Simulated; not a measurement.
# AlN (F-43m): Al_i (4-fold void), q = +2

Wanted: the geometry of Al_i (4-fold void) at charge +2 in AlN (F-43m), and the states that it brings. We take a cell of 54 host atoms with 1 Al put in.

Main program and level: unnamed code; plane-wave PAW DFT, r2SCAN and PBEsol; relaxation and single points of a defect supercell at fixed charge in a uniform background.

## (1) Set-up

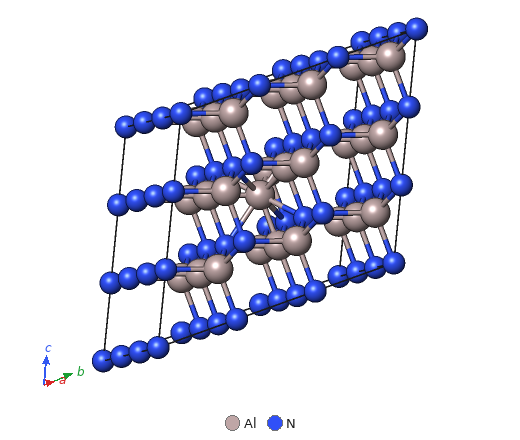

Start, viewed slightly off an axis; aluminium light grey, nitrogen blue. Bonds to atoms that aren't drawn are left out. Some periodic images of atoms are drawn too.

The cell holds 55 atoms: 28 Al and 27 N. Cell: a = 9.269 Å, b = 9.269 Å, c = 9.269 Å, α = 60.0°, β = 60.0°, γ = 60.0°. It derives from AlN (space group F-43m). Nearest the centre at fractional (0.250, 0.917, 0.250): Al55 at 0.00 Å, Al21 at 1.89 Å, Al19 at 1.89 Å, Al3 at 1.89 Å, Al33 at 1.89 Å, N20 at 2.18 Å, N4 at 2.18 Å, N2 at 2.18 Å. The cell carries charge +2.

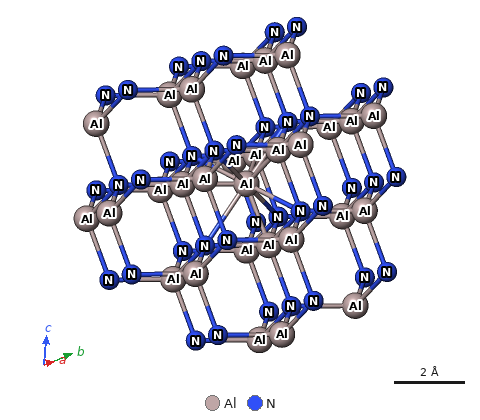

The atoms within 5 Å of the centre.

Structure file:

```xyz
55
Lattice="0.0000 6.5542 6.5542 6.5542 0.0000 6.5542 6.5542 6.5542 0.0000" Properties=species:S:1:pos:R:3 pbc="T T T"
Al    0.0000    0.0000    0.0000
N     1.0924    1.0924    1.0924
Al    2.1847    2.1847    0.0000
N     3.2771    3.2771    1.0924
Al    4.3695    4.3695    0.0000
N     5.4618    5.4618    1.0924
Al    2.1847    0.0000    2.1847
N     3.2771    1.0924    3.2771
Al    4.3695    2.1847    2.1847
N     5.4618    3.2771    3.2771
Al    6.5542    4.3695    2.1847
N     7.6466    5.4618    3.2771
Al    4.3695    0.0000    4.3695
N     5.4618    1.0924    5.4618
Al    6.5542    2.1847    4.3695
N     7.6466    3.2771    5.4618
Al    8.7389    4.3695    4.3695
N     9.8313    5.4618    5.4618
Al    0.0000    2.1847    2.1847
N     1.0924    3.2771    3.2771
Al    2.1847    4.3695    2.1847
N     3.2771    5.4618    3.2771
Al    4.3695    6.5542    2.1847
N     5.4618    7.6466    3.2771
Al    2.1847    2.1847    4.3695
N     3.2771    3.2771    5.4618
Al    4.3695    4.3695    4.3695
N     5.4618    5.4618    5.4618
Al    6.5542    6.5542    4.3695
N     7.6466    7.6466    5.4618
Al    4.3695    2.1847    6.5542
N     5.4618    3.2771    7.6466
Al    6.5542    4.3695    6.5542
N     7.6466    5.4618    7.6466
Al    8.7389    6.5542    6.5542
N     9.8313    7.6466    7.6466
Al    0.0000    4.3695    4.3695
N     1.0924    5.4618    5.4618
Al    2.1847    6.5542    4.3695
N     3.2771    7.6466    5.4618
Al    4.3695    8.7389    4.3695
N     5.4618    9.8313    5.4618
Al    2.1847    4.3695    6.5542
N     3.2771    5.4618    7.6466
Al    4.3695    6.5542    6.5542
N     5.4618    7.6466    7.6466
Al    6.5542    8.7389    6.5542
N     7.6466    9.8313    7.6466
Al    4.3695    4.3695    8.7389
N     5.4618    5.4618    9.8313
Al    6.5542    6.5542    8.7389
N     7.6466    7.6466    9.8313
Al    8.7389    8.7389    8.7389
N     9.8313    9.8313    9.8313
Al    7.6466    3.2771    7.6466
```

Known beforehand: the electronic dielectric constant, 4.64, and the static one, 8.51, computed on the host (DFPT, PBEsol, on the r2SCAN cell), and a cell off the functional's own equilibrium shifts the ionic part.

The cell's shortest repeat is 9.3 Å.

The total moment is held at 1 μB.

## (2) Relaxing the atoms, r2SCAN

Each atom starts 0.05 Å or so off its site in a random direction: a symmetric start keeps its symmetry, and would miss off-centre moves and Jahn–Teller distortions. Forces are taken at one point at (¼, ¼, ¼). The cell holds 2 electrons fewer than the neutral one, with a uniform background that keeps it neutral on the whole. The electron count is odd, so at least one spin is unpaired; this run locks the moment at 1 μB.

The input, qp2_M1.relax/input.yaml:

```yaml
crystal:
  lattice:
    - [0.0, 2.18472995, 2.18472995]
    - [2.18472995, 0.0, 2.18472995]
    - [2.18472995, 2.18472995, 0.0]
  atoms:
    - { symbol: Al, position: [0.0, 0.0, 0.0] }
    - { symbol: "N", position: [0.25, 0.25, 0.25] }
  supercell: [3, 3, 3]
  defects: [{ interstitial: { symbol: Al, position: [0.25, 0.916667, 0.25] } }]
total_charge: 2
basis:
  ecutwfc: 500
  xc_grid: 2
hamiltonian:
  xc: r2scan
  pseudopotentials: { kind: paw, paw: { folder: soft_1 } }
kpoints:
  mp_grid: { grid: [1, 1, 1], shift: [0.25, 0.25, 0.25] }
magnetization:
  spin_polarized: true
  initial_magnetization: 1
  spin_locking: { lock_magnetization: hard }
scf:
  occupations: { method: fixed }
  max_iter: 100
output:
  forces: true
  charged_corrections: { epsilon: 4.64, static_epsilon: 8.51 }
relax:
  f_tol: 0.02
  max_steps: 80
  random_displacement: { amplitude: 0.05, seed: 7516 }
checkpoint:
  write: "../qp2_M1.relax.run"
  compress: false
  write_wavefunctions: true
  write_every: 100000
```

On the command line:

```
dft run input.yaml --threads 4 --pin off --max-ram 7536MiB --backend cpu --events-out ev --progress --plain --runs-dir out
```

Numbers of over 12 decimals in the logs are rounded to 6 here.

The program printed:

```text
[... repeated set-up lines and file paths are left out, and long positions are rounded to six places ...]
Warning: This run holds its total moment fixed (magnetization.spin_locking.lock_magnetization: hard) and mixes its density by anderson or broyden (scf.mixing.algorithm, typed or taken by auto). [...]
Engine: dft, aarch64-unknown-linux-gnu
Pseudopotentials: kind: paw
Pseudopotential: Al, paw, valence charge 3, recommended cutoff 500 eV (meta_gga), soft_1/Al.paw
Pseudopotential: N, paw, valence charge 5, recommended cutoff 500 eV (meta_gga), soft_1/N.paw
Functional definition: r2SCAN
  parameter k0 = 0.174
  parameter k1 = 0.065
  parameter a1 = 4.9479
  exchange = r2scan_x(k0 = k0, k1 = k1, a1 = a1)
  correlation = r2scan_c
Crystal: 55 atoms, lattice volume = 563.102 Å³
Basis set: ecut = 500 eV, 14331 PW (Γ), exchange–correlation on 144×144×144 points (8 copies of the dense FFT grid, shifted against one another)
Bands: 164, of which v1, the nominal top of the filled ones, is band 109 counted from 1 (108 counted from 0)
Symmetry: 1 space group operations
k-points: 1
Non-local potential: Al, projectors of the file, l = 0: 2, l = 1: 2, l = 2: 1
Non-local potential: N, projectors of the file, l = 0: 2, l = 1: 2, l = 2: 1
PAW form: soft (Blöchl's): semilocal exchange-correlation on the pseudo side does not see the compensation charge
PAW frozen core: Al, regenerated for the run's functional (the file was generated under x = pbe(κ = 0.804, μ = 0.219515), c = pbe(β = 0.066725))
PAW frozen core: N, regenerated for the run's functional (the file was generated under x = pbe(κ = 0.804, μ = 0.219515), c = pbe(β = 0.066725))
PAW one-centre angular grid: Al, 302 points (default); XC on 160 Gauss nodes
PAW one-centre angular grid: N, 302 points (default); XC on 160 Gauss nodes
Initial density: superposition of atomic densities (chi_scale 0.1, normalization cell, long waves kept (reshape's long-wave potential 0.14 eV rms))
Starting moments: Σ|m| = 1 μB on 55 of 55 sites
Initial wavefunctions: pseudopotential atomic-orbital guess
Functional: x = r2scan, c = r2scan; τ floored in thin density (d = 2e-4 eV/Å³)
SCF iter   1: F=—  HF=-25639.732287 eV  |F-HF|=—  |Δ(HF+E_count)|=         —  Δρ=7.18e-2 (↑7.16e-2 ↓7.18e-2)  dr2=1.42e2  dr2_τ=3.88e0  dr2_m=8.73e-2  M=1.000 μB ∫|m|=1.009 μB  β_m=1.20  ethr=3.10e-3  ⟨swp⟩=5.0  Hψ=1086  notcnv=0  defer=104
preconditioner: auto → Resta (q_TF=auto, 2.327 Å⁻¹)  ε∞=3.3  [insulator: Δε(μ)=2.479 eV  Ē_g=15.251 eV  n_scr=112 (ndim 8)  ℏωp=23.1 eV  f_vac=0.000  ε∞_Penn≈3.3]
spin=Collinear: Resta preconditioning applied to the charge; magnetization (m = ρ↑ − ρ↓) channel mixes plain (no charge-response kernel on spin).
SCF iter   2: F=—  HF=-25610.760059 eV  |F-HF|=—  |Δ(HF+E_count)|=    2.90e1  Δρ=3.67e-2 (↑3.67e-2 ↓3.66e-2)  dr2=3.82e1  dr2_τ=3.22e-1  dr2_m=1.54e-3  M=1.000 μB ∫|m|=1.108 μB  β_m=1.20  ethr=3.10e-3  ⟨swp⟩=3.0  Hψ=584  notcnv=0  defer=103  κ⁻¹=1.0e0(r=1)
SCF iter   3: F=—  HF=-25605.859699 eV  |F-HF|=—  |Δ(HF+E_count)|=    4.90e0  Δρ=1.83e-2 (↑1.83e-2 ↓1.82e-2)  dr2=4.93e0  dr2_τ=4.85e-2  dr2_m=9.67e-4  M=1.000 μB ∫|m|=1.132 μB  β_m=1.20  ethr=3.10e-3  ⟨swp⟩=3.0  Hψ=525  notcnv=0  defer=105  κ⁻¹=5.9e-2(r=2)
SCF iter   4: F=—  HF=-25606.311523 eV  |F-HF|=—  |Δ(HF+E_count)|=   4.52e-1  Δρ=1.21e-2 (↑1.21e-2 ↓1.20e-2)  dr2=1.73e0  dr2_τ=2.37e-2  dr2_m=3.55e-4  M=1.000 μB ∫|m|=1.121 μB  β_m=1.20  ethr=2.27e-3  ⟨swp⟩=2.0  Hψ=293  notcnv=0  defer=105  κ⁻¹=6.5e-3(r=3)
SCF iter   5: F=—  HF=-25606.459037 eV  |F-HF|=—  |Δ(HF+E_count)|=   1.48e-1  Δρ=1.61e-3 (↑1.53e-3 ↓1.61e-3)  dr2=5.23e-2  dr2_τ=7.50e-4  dr2_m=5.66e-4  M=1.000 μB ∫|m|=1.100 μB  β_m=1.20  ethr=7.95e-4  ⟨swp⟩=3.0  Hψ=416  notcnv=0  defer=106  κ⁻¹=9.0e-5(r=4)
SCF iter   6: F=—  HF=-25606.456610 eV  |F-HF|=—  |Δ(HF+E_count)|=   2.43e-3  Δρ=8.41e-4 (↑8.41e-4 ↓8.38e-4)  dr2=1.33e-2  dr2_τ=1.64e-4  dr2_m=2.38e-4  M=1.000 μB ∫|m|=1.104 μB  β_m=1.20  ethr=2.41e-5  ⟨swp⟩=3.0  Hψ=455  notcnv=0  defer=107  κ⁻¹=8.5e-5(r=5)
SCF iter   7: F=—  HF=-25606.459798 eV  |F-HF|=—  |Δ(HF+E_count)|=   3.19e-3  Δρ=3.61e-4 (↑3.25e-4 ↓3.61e-4)  dr2=1.90e-3  dr2_τ=2.34e-5  dr2_m=1.92e-5  M=1.000 μB ∫|m|=1.104 μB  β_m=1.20  ethr=6.14e-6  ⟨swp⟩=3.0  Hψ=402  notcnv=0  defer=107  κ⁻¹=6.5e-6(r=6)
SCF iter   8: F=—  HF=-25606.459731 eV  |F-HF|=—  |Δ(HF+E_count)|=   6.70e-5  Δρ=2.42e-4 (↑2.33e-4 ↓2.42e-4)  dr2=7.91e-4  dr2_τ=9.32e-6  dr2_m=5.37e-6  M=1.000 μB ∫|m|=1.103 μB  β_m=1.20  ethr=8.74e-7  ⟨swp⟩=2.5  Hψ=420  notcnv=0  defer=107  κ⁻¹=2.8e-6(r=7)
SCF iter   9: F=—  HF=-25606.459960 eV  |F-HF|=—  |Δ(HF+E_count)|=   2.29e-4  Δρ=5.15e-5 (↑5.07e-5 ↓5.15e-5)  dr2=6.49e-5  dr2_τ=1.21e-6  dr2_m=6.43e-7  M=1.000 μB ∫|m|=1.102 μB  β_m=1.20  ethr=3.65e-7  ⟨swp⟩=2.0  Hψ=391  notcnv=0  defer=107  κ⁻¹=2.0e-7(r=8)
SCF iter  10: F=—  HF=-25606.459960 eV  |F-HF|=—  |Δ(HF+E_count)|=   1.77e-7  Δρ=2.69e-5 (↑2.69e-5 ↓2.55e-5)  dr2=9.24e-6  dr2_τ=2.53e-7  dr2_m=6.72e-8  M=1.000 μB ∫|m|=1.102 μB  β_m=1.20  ethr=4.61e-9  ⟨swp⟩=2.0  Hψ=913  notcnv=0  κ⁻¹=2.8e-7(r=8)
SCF iter  11: F=—  HF=-25606.459958 eV  |F-HF|=—  |Δ(HF+E_count)|=   1.41e-6  Δρ=1.52e-5 (↑1.44e-5 ↓1.52e-5)  dr2=2.21e-6  dr2_τ=6.87e-8  dr2_m=2.89e-8  M=1.000 μB ∫|m|=1.102 μB  β_m=1.20  ethr=4.26e-9  ⟨swp⟩=3.0  Hψ=757  notcnv=0  κ⁻¹=4.1e-7(r=8)
SCF iter  12: F=-25606.459958 eV  HF=-25606.459958 eV  |F-HF|=9.23e-8  |Δ(HF+E_count)|=   2.28e-7  Δρ=6.36e-6 (↑6.36e-6 ↓6.23e-6)  dr2=3.80e-7  dr2_τ=1.24e-8  dr2_m=7.35e-9  M=1.000 μB ∫|m|=1.102 μB  ethr=1.02e-9  ⟨swp⟩=3.0  Hψ=635  notcnv=0
SCF 1 converged in 12 iterations: F = -25606.459958 eV  dr2 = 3.80e-7
  greatest PAW one-centre occupation: 0.862 electrons in one spin orbital (limit 2), on the Al atom at site 54 (counted from 0), in its partial waves of l = 0
relax step   1: F+E_penalty+E_count = -25606.45995809 eV  Δ(F+E_penalty+E_count) = +0.000e0 eV  max|allowed force component| = 9.213e0 eV/Å  Δτ_max = 0.0000 Å  (12 SCF iters, dr2 threshold 1.00e-5 eV, accepted)
[... the SCF cycles and remarks between the steps are left out from here to the last step ...]
relax step   2: F+E_penalty+E_count = -25614.06302593 eV  Δ(F+E_penalty+E_count) = -7.603e0 eV  max|allowed force component| = 3.194e0 eV/Å  Δτ_max = 0.1952 Å  (8 SCF iters, dr2 threshold 1.00e-4 eV, accepted)
relax step   3: F+E_penalty+E_count = -25615.51839664 eV  Δ(F+E_penalty+E_count) = -1.455e0 eV  max|allowed force component| = 1.552e0 eV/Å  Δτ_max = 0.2000 Å  (10 SCF iters, dr2 threshold 1.00e-4 eV, accepted)
[...]
relax step  12: F+E_penalty+E_count = -25616.39286687 eV  Δ(F+E_penalty+E_count) = +1.993e-1 eV  max|allowed force component| = 1.189e0 eV/Å  Δτ_max = 0.2000 Å  (7 SCF iters, dr2 threshold 1.00e-4 eV, rejected (line search))
relax step  13: F+E_penalty+E_count = -25616.66059855 eV  Δ(F+E_penalty+E_count) = -6.840e-2 eV  max|allowed force component| = 1.370e-1 eV/Å  Δτ_max = 0.0658 Å  (10 SCF iters, accepted)
relax step  14: F+E_penalty+E_count = -25616.65528045 eV  Δ(F+E_penalty+E_count) = +5.318e-3 eV  max|allowed force component| = 2.041e-1 eV/Å  Δτ_max = 0.0231 Å  (7 SCF iters, dr2 threshold 1.17e-6 eV, rejected (line search))
relax step  15: F+E_penalty+E_count = -25616.66526952 eV  Δ(F+E_penalty+E_count) = -4.671e-3 eV  max|allowed force component| = 1.036e-1 eV/Å  Δτ_max = 0.0115 Å  (9 SCF iters, accepted)
relax step  16: F+E_penalty+E_count = -25616.66718993 eV  Δ(F+E_penalty+E_count) = -1.920e-3 eV  max|allowed force component| = 4.839e-2 eV/Å  Δτ_max = 0.0078 Å  (7 SCF iters, dr2 threshold 6.71e-7 eV, accepted)
relax step  17: F+E_penalty+E_count = -25616.66747553 eV  Δ(F+E_penalty+E_count) = -2.856e-4 eV  max|allowed force component| = 9.901e-3 eV/Å  Δτ_max = 0.0017 Å  (5 SCF iters, dr2 threshold 5.11e-7 eV, accepted)
iter 1 solved again at ethr=1.14e-10 eV; its pass at ethr=3.10e-3 eV (dr2=2.47e-7 eV) is discarded
SCF iter   1: F=—  HF=-25616.667476 eV  |F-HF|=—  |Δ(HF+E_count)|=         —  Δρ=3.34e-6 (↑3.30e-6 ↓3.34e-6)  dr2=2.47e-7  dr2_τ=1.61e-9  dr2_m=3.98e-10  M=1.000 μB ∫|m|=1.099 μB  β_m=1.20  ethr=1.14e-10  ⟨swp⟩=1.0  Hψ=772  notcnv=0  defer=103
SCF iter   2: F=—  HF=-25616.667476 eV  |F-HF|=—  |Δ(HF+E_count)|=   4.00e-9  Δρ=2.46e-6 (↑2.45e-6 ↓2.46e-6)  dr2=1.36e-7  dr2_τ=7.05e-10  dr2_m=2.62e-11  M=1.000 μB ∫|m|=1.099 μB  β_m=1.20  ethr=1.14e-10  ⟨swp⟩=1.5  Hψ=226  notcnv=0  defer=103  κ⁻¹=1.0e0(r=1)
SCF iter   3: F=-25616.667476 eV  HF=-25616.667476 eV  |F-HF|=2.44e-10  |Δ(HF+E_count)|=   1.64e-8  Δρ=6.38e-7 (↑6.32e-7 ↓6.38e-7)  dr2=1.04e-8  dr2_τ=1.28e-10  dr2_m=9.49e-11  M=1.000 μB ∫|m|=1.099 μB  ethr=4.61e-11  ⟨swp⟩=3.0  Hψ=729  notcnv=0
SCF 18 converged in 3 iterations: F = -25616.667476 eV  dr2 = 1.04e-8
relax step  18: F+E_penalty+E_count = -25616.66747559 eV  Δ(F+E_penalty+E_count) = -6.312e-8 eV  max|allowed force component| = 9.884e-3 eV/Å  Δτ_max = 0.0000 Å  (3 SCF iters, accepted)
NSCF: frozen V_eff on 1 k-points
the band table was solved once a step of the walk had ended and its energy, with any forces and stress, was formed, with the checks that follow a solve (1901 applications of the Hamiltonian). They found nothing against the state; [...]
iter 1 solved again at ethr=4.77e-12 eV; its pass at ethr=3.10e-3 eV (dr2=1.03e-8 eV) is discarded
SCF iter   1: F=—  HF=-25616.667476 eV  |F-HF|=—  |Δ(HF+E_count)|=         —  Δρ=6.37e-7 (↑6.31e-7 ↓6.37e-7)  dr2=1.04e-8  dr2_τ=1.28e-10  dr2_m=9.46e-11  M=1.000 μB ∫|m|=1.099 μB  β_m=1.20  ethr=4.77e-12  ⟨swp⟩=1.0  Hψ=914  notcnv=0
SCF iter   2: F=-25616.667476 eV  HF=-25616.667476 eV  |F-HF|=2.76e-10  |Δ(HF+E_count)|=   1.03e-9  Δρ=4.68e-7 (↑4.68e-7 ↓4.68e-7)  dr2=5.81e-9  dr2_τ=2.99e-11  dr2_m=3.27e-12  M=1.000 μB ∫|m|=1.099 μB  ethr=4.77e-12  ⟨swp⟩=2.0  Hψ=553  notcnv=0
SCF 19 converged in 2 iterations: F = -25616.667476 eV  dr2 = 5.81e-9
NSCF: frozen V_eff on 1 k-points
the band table was solved once a step of the walk had ended and its energy, with any forces and stress, was formed, with the checks that follow a solve (1270 applications of the Hamiltonian). They found nothing against the state; [...]
SCF converged after 2 iterations
Stability not checked: this state was not tested for a lower state beside it, because the mixer in use, unlike msr1, does not test its closes by its own steps (another_mixer; see scf.mixing.algorithm and scf.lower_state_search)
Magnetization: 1.0000 μB (109.0000 up, 108.0000 down)
Absolute magnetization: 1.1054 μB (∫|ρ↑−ρ↓|, with the PAW one-centre terms)
Spin contamination: 0.0043 ħ² per cell (⟨S²⟩ above its minimum at these occupations)
Per-site moments (μB) at R_I (Å): [(0.00631762, 0.772562), (0.032809, 0.774970), (0.00109422, 0.728829), [... 52 left out ...]
Free energy (F): -25616.667476 eV
Harris-Foulkes:  -25616.667476 eV  (|F-HF|=2.76e-10)
Internal energy: -25616.667476 eV  (E = F + TS)
E sigma→0 (E₀):  -25616.667476 eV
Fermi energy:    9.849144 (↑ 9.849144, ↓ 6.998973) eV
--- Per-component energies (eV) ---
  E_band       = 362.098185
  E_kinetic    = 4282.990974
  E_local      = -5666.287065  (includes V_loc(G=0)·N_el)
  E_nonlocal   = 1185.133661
  E_hartree    = 2127.594506
  E_xc         = -2622.991652
  E_vxc        = -3196.887837  (∫ρ·V_xc dr)
  E_paw        = -16810.031792  (= ΣΔE_a)
  E_vpaw       = -668.105634  (= ΣTr[D̂ρ^β])
  E_aug_tail   = -0.000018  (compensation charges beyond the density's cutoff)
  E_vtau       = 170.065094  (kinetic-family band-sum trace: ∫τ·v_τ [+ j·A + Jᵃ·Aᵃ] dr)
  E_ewald      = -8110.594814
  E_core_change = -2.481276  (= ΣΔE_core)
  E_smearing   = -0.000000  (= −TS)
  E_closure    = 0.000000  (closes the sum)
  E_deformation_potential = 35.280532  (in the stress; not in F)
  Σ components = -25616.667476   (vs F -25616.667476, Δ=0.00e0)
--- Forces (eV/Å), atoms counted from 1 ---
  atom   1  Al     0.00046285     0.00190425    -0.00019803
  atom   2  N     -0.00450849    -0.00337754     0.00444063
  atom   3  Al     0.00095841     0.00187499    -0.00009217
  atom   4  N     -0.00500400    -0.00164520    -0.00112414
  [... 14 atoms left out ...]
  atom  19  Al     0.00136367    -0.00028602    -0.00418130
  atom  20  N     -0.00311127    -0.00305462    -0.00033253
  atom  21  Al    -0.00080544     0.00101097    -0.00517748
  [... 10 atoms left out ...]
  atom  32  N     -0.00475881    -0.00400940     0.00313949
  atom  33  Al     0.00084386     0.00106663     0.00220383
  atom  34  N     -0.00171404    -0.00626652    -0.00053651
  [... 20 atoms left out ...]
  atom  55  Al     0.00984478     0.00859332     0.00582848
  max |Σ_I F_I| component: 3.19e-3 eV/Å
--- Charged-cell corrections in eV (Makov–Payne, q = +2.000 e, ε = 8.510) ---
  F (periodic)     = -25616.667476  (uncorrected; the corrections below are reported, never added to it)
  E_corr1          = +1.183667  (monopole, q²α_M/2εL)
  F Makov-Payne    = -25615.483809  (F + E_corr1; no measured alignment; for a localised charge, not one spread in a band: unchecked)
  no potential alignment in this run, which stands beside a crystal: run the host's input off dft write-host-input, and read the two finished runs by dft place-levels (neither reads a slab, a wire or a sheet, whose cell leaves a vacuum)
--- Band table (eV) ---
  k-point 0 ↑: bands = ["-9.0463", "-8.3001", "-7.8879", "-7.8464", [... 156 left out ...] "18.4258", "18.6541", "18.7423", "18.9285"]
  k-point 0 ↓: bands = ["-9.0101", "-8.2691", "-7.8584", "-7.8065", [... 156 left out ...] "18.5512", "18.7186", "18.8119", "18.9980"]
--- Relaxed structure (18 steps of the walk, 16 accepted, 0 SCFs on fresh bases) ---
  F+E_penalty+E_count = -25616.66747559 eV   max|allowed force component| = 9.884e-3 eV/Å
  atoms:
    - { symbol: Al, position: [0.003049, -0.008750, -0.005448] }
    - { symbol: N, position: [0.094105, 0.073094, 0.097119] }
    - { symbol: Al, position: [-0.022088, -0.003643, 0.350534] }
    - { symbol: N, position: [0.098062, 0.072940, 0.406376] }
    [... 14 atoms left out ...]
    - { symbol: Al, position: [0.309085, -0.024198, -0.060612] }
    - { symbol: N, position: [0.419802, 0.086550, 0.107374] }
    - { symbol: Al, position: [0.345983, 0.012792, 0.359383] }
    [... 10 atoms left out ...]
    - { symbol: N, position: [0.406356, 0.760838, 0.097133] }
    - { symbol: Al, position: [0.329577, 0.644636, 0.350573] }
    - { symbol: N, position: [0.406171, 0.764823, 0.406377] }
    [... 20 atoms left out ...]
    - { symbol: Al, position: [0.284324, 0.950991, 0.202778] }
```

Elapsed: 4.1 min, on 4 threads of Arm Neoverse V2, shared host; peak memory 1.8 GiB.

(Continued in part 2 of 2.)

[Logs are printed without paths, hosts, clocks, repeated set-up lines and the standing remarks that a program may print on its own settings, such as how far it seeks lower states.]

[Hosts, paths, dates, database ids (printed as entryN), source tags and the programs' standing remarks are cut or masked in the printed files.]

[A defect's name tells the site on which it was built; relaxed atoms can leave that site.]

[For some hosts the program warned that the k-mesh of the response run may be too coarse for force constants and the static dielectric constant; such warnings are not shown here.]
